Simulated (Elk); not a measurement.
# Single-point calculation, with input and output: Ta

System: Ta (1 atom in the cell).
Method: DFT, PBEsol, all-electron APW+lo, Dirac cores, scalar-relativistic bands; ground state, no spin polarisation (Elk 11.2.3 (patched build)).

The structure derives from an entry of the Crystallography Open Database. It belongs to a series of runs on one base structure; here: rgkmax = 9.0.

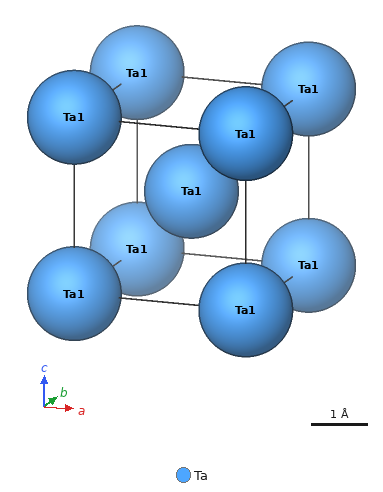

Fig. 1: The structure (spheres-only view of the cell 2 times as large as that of the calculation, set on its symmetry axes, seen slightly off an axis; atoms are numbered from 1 in the order of the input).

## The input (elk.in)
```
tasks
  0

xctype
  22

rgkmax
  9.0

gmaxvr
  14.0

lmaxapw
  9

lmaxo
  7

lmaxi
  2

nrmtscf
  1.5

lradstp
  4

nempty
  5

epspot
  1e-06

epsengy
  0.0001

maxscl
  150

swidth
  0.001

sppath
  './'

avec
  -3.12046695507 3.12046695507 3.12046695507
  3.12046695507 -3.12046695507 3.12046695507
  3.12046695507 3.12046695507 -3.12046695507

atoms
  1
  'Ta.in'
  1
  0.000000000000 0.000000000000 0.000000000000   0.000 0.000 0.000

ngridk
  12 12 12
```

Launched with:
```bash
OMP_NUM_THREADS=1 elk
```

## Standard output
```
┌─────────────────────────────────┐
│ Elk code version 11.2.3 started │
└─────────────────────────────────┘

Info(readinput): the functional depends on the density's gradient
 twice the muffin-tin radial points are taken where nrmtscf is not given

┌──────────────────┐
│ Current task : 0 │
└──────────────────┘

┌──────────────────┐
│ Elk code stopped │
└──────────────────┘
```

## INFO.OUT (set-up, first and last loops)
```
┌─────────────────────────┐
│ Elk code version 11.2.3 │
└─────────────────────────┘

All units are atomic (Hartree, Bohr, etc.)

┌─────────────────────────────────────────────────┐
│ Ground-state run starting from atomic densities │
└─────────────────────────────────────────────────┘

Lattice vectors :
  -3.120466955       3.120466955       3.120466955
   3.120466955      -3.120466955       3.120466955
   3.120466955       3.120466955      -3.120466955

Reciprocal lattice vectors :
  0.4173029899E-16   1.006770044       1.006770044
   1.006770044      0.4173029899E-16   1.006770044
   1.006770044       1.006770044      0.4173029899E-16

Unit cell volume      :    121.5398665
Brillouin zone volume :    2.040895885

Muffin-tin inner radius fraction :   0.1000000000E-01

Nuclei treated as point charges

Species : 1 (Ta)
 parameters loaded from : Ta.in
 name : tantalum
 nuclear charge    :   -73.00000000
 electronic charge :    73.00000000
 atomic mass :    329847.8435
 muffin-tin radius :    2.490000000
 number of radial points in muffin-tin :   1049
 inner part over the whole radius :   0.9841897127E-02
 number on inner part of muffin-tin    :    757
 approximate nuclear radius :   0.1005189763E-03
 number of mesh points to nuclear radius :    410
 atomic positions (lattice), magnetic fields (Cartesian) :
  1 :   0.00000000  0.00000000  0.00000000    0.00000000  0.00000000  0.00000000

Total number of atoms per unit cell :    1
Total muffin-tin volume :    64.66758619
 ratio of muffin-tin to unit cell volume :   0.5320689257

Spin treatment :
 spin-unpolarised

Number of Bravais lattice symmetries :   48
Number of crystal symmetries         :   48
Crystal has inversion symmetry
Real symmetric eigensolver will be used

k-point grid :     12    12    12
k-point offset :    0.000000000       0.000000000       0.000000000
k-point set is reduced with full crystal symmetry group
Total number of k-points :       72

Muffin-tin radius times maximum |G+k| :    9.000000000
 using average radius
Maximum |G+k| for APW functions       :    3.614457831
Maximum (1/2)|G+k|²                   :    6.532152707
Maximum |G| for potential and density :    14.00000000
Constant for pseudocharge density :    9
 order of it for each species :   16
 order of it for pair densities of each species (exact exchange by exxq0 0: 17) :   16
Radial integration step length :    4

G-vector grid sizes :     25    25    25
Number of G-vectors :     5481

Maximum angular momentum used for
 APW functions            :    9
 outer part of muffin-tin :    7
 inner part of muffin-tin :    2

Total nuclear charge    :   -73.00000000
Total core charge       :    46.00000000
Total valence charge    :    27.00000000
Total excess charge     :    0.000000000
Total electronic charge :    73.00000000

Effective Wigner radius, rₛ :   0.7352512336

Number of empty states         :      5
Total number of valence states :     19
Total number of core states    :     46

Third-order local-orbitals added for an l without core states : T
Total number of local-orbitals :     34

Exchange-correlation functional :     22     0     0
 PBEsol, Phys. Rev. Lett. 100, 136406 (2008)
 gradient requirement :    1
 generalised gradient approximation (GGA)

Smearing type :    3
 Fermi-Dirac
Smearing width :   0.1000000000E-02
Effective electronic temperature (K) :    315.7750248

Mixing type :    3
 Broyden mixing, J. Phys. A: Math. Gen. 17, L317 (1984)

Kohn-Sham potential initialised from atomic data

┌──────────────────────────────┐
│ Self-consistent loop started │
└──────────────────────────────┘

┌─────────────────┐
│ Loop number : 1 │
└─────────────────┘

Energies :
 Fermi                       :     0.29086350273676
 sum of occupied eigenvalues :     -9556.6573975449
 electron kinetic            :      17529.659395262
 core electron kinetic       :      16945.442145576
 Coulomb                     :     -32838.861690266
 Coulomb potential           :     -26676.293824827
 nuclear-nuclear             :     -1553.7318076462
 electron-nuclear            :     -35926.373114814
 Hartree                     :      4641.2432321943
 Madelung                    :     -19500.714777853
 xc potential                :     -410.02296798024
 exchange                    :     -307.73695251359
 correlation                 :     -4.9512383983025
 electron entropic           :    -0.22701692110142E-03
 total energy                :     -15621.890712933

Charges :
 core                        :    46.00000000
 valence                     :    27.00000000
 interstitial                :    2.253496380
 muffin-tins (core leakage)
  species : 1 (Ta)
   atom 1                    :    70.74650362     (  0.1067176449E-05)
 total in muffin-tins        :    70.74650362
 total calculated charge     :    73.00023691
 total charge                :    73.00000000
 error                       :   0.2369085358E-03

[... loops left out ...]

┌──────────────────┐
│ Loop number : 15 │
└──────────────────┘

Energies :
 Fermi                       :     0.45838517819778
 sum of occupied eigenvalues :     -9549.3209379125
 electron kinetic            :      17535.090055322
 core electron kinetic       :      16946.090467943
 Coulomb                     :     -32843.630311308
 Coulomb potential           :     -26672.275700132
 nuclear-nuclear             :     -1553.7318076462
 electron-nuclear            :     -35940.115375844
 Hartree                     :      4650.2168721823
 Madelung                    :     -19507.492461242
 xc potential                :     -412.13529310242
 exchange                    :     -307.98356147474
 correlation                 :     -4.9531113169252
 electron entropic           :    -0.16315843887737E-03
 total energy                :     -15621.477091936

Charges :
 core                        :    46.00000000
 valence                     :    27.00000000
 interstitial                :    2.141331784
 muffin-tins (core leakage)
  species : 1 (Ta)
   atom 1                    :    70.85866822     (  0.9375552992E-06)
 total in muffin-tins        :    70.85866822
 total calculated charge     :    73.00025907
 total charge                :    73.00000000
 error                       :   0.2590670828E-03

┌──────────────────────────────┐
│ Self-consistent loop stopped │
└──────────────────────────────┘

Wrote STATE.OUT
```

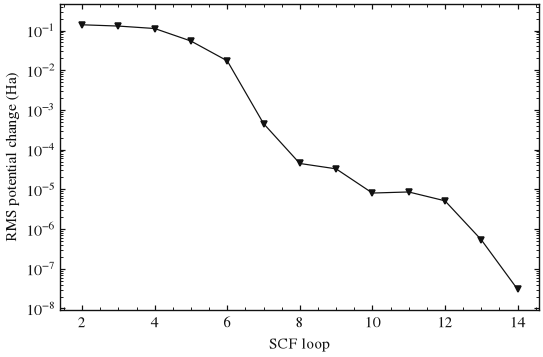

Fig. 2: Convergence of the self-consistent field: RMS potential change against the SCF loop. The residual falls almost steadily, with no more than small rises.

## Results in brief

| quantity | value |
| --- | --- |
| outcome | converged |
| space group (tolerance 0.01 Å) | Im-3m (229) |
| total energy | −15621.477092 hartree |
| Fermi energy | 0.458385 hartree |
| hardware | 1 thread of Arm Neoverse V2, 24 GiB of memory available, shared host |
| wall time | 9.9 s |
| peak memory | 0.05 GiB |

## Remarks

Settings chosen away from the usual ones: rgkmax = 9.0. Spin–orbit coupling is left out, which matters for Ta.
